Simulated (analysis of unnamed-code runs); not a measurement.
# A hopping polaron: electron on V in VSeO₄

In VSeO₄ (P2₁/c) one electron was added, which traps itself on a V atom with the lattice distorted round it. The picture follows the energy (PBEsol+U, 48 atoms) while all atoms move in a straight line from the structure with the electron on one atom to that with it on another, 3.9 Å away, keeping the lowest state found at each point.

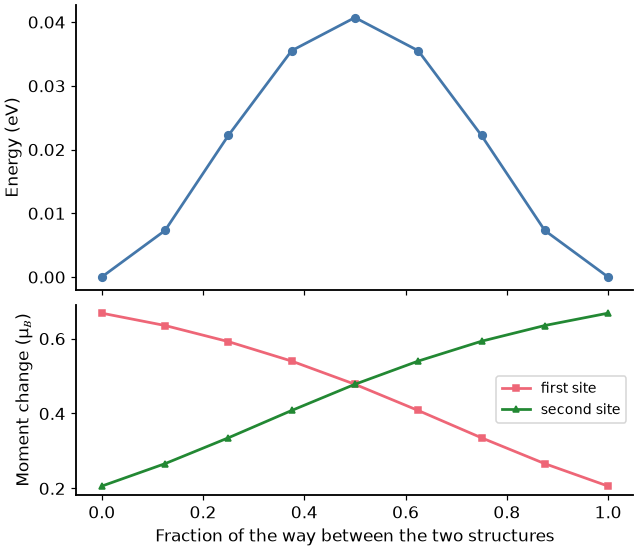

The energy rises to 0.04 eV halfway, and both ends are alike. At the start the electron sits on the first V atom, whose moment differs from that in the host by 0.67 μB; at the end it sits on the second. At the top both atoms share it (0.48 and 0.48 μB). The straight line between the structures isn't the lowest path, and only a few of its points were run, so this is a rough figure for the barrier. Both the trapping and the barrier depend on the U that was chosen. The host's structure is taken as given; whether VSeO₄ has it at room conditions isn't tested.

Values given without a source come from calculations.

Wall times in the study that this comes from, which may hold more runs than are used here (PBEsol+U, spin-polarised, VSeO4, cutoff 420 eV), all on 1 × NVIDIA GB200 (shared by up to 2 runs) with 32 threads of Arm Neoverse V2, shared host:

| run | atoms | charge | k-mesh | runs | wall time |
| --- | --- | --- | --- | --- | --- |
| cell relaxation | 24 | 0 | 7×3×4 | 1 | 28 s |
| relaxation of atoms | 48 | 0 | 1×1×1 | 1 | 4.3 s |
| relaxation of atoms | 48 | -1 | 1×1×1 | 2 | 7.4 to 7.8 s each |
| SCF, from a saved state | 48 | -1 | 1×1×1 | 10 | 1.7 to 2.7 s each |
| SCF | 48 | -1 | 1×1×1 | 1 | 1.9 s |

Each time is that of one step. Some steps read the files of earlier runs, which need not all be listed here.
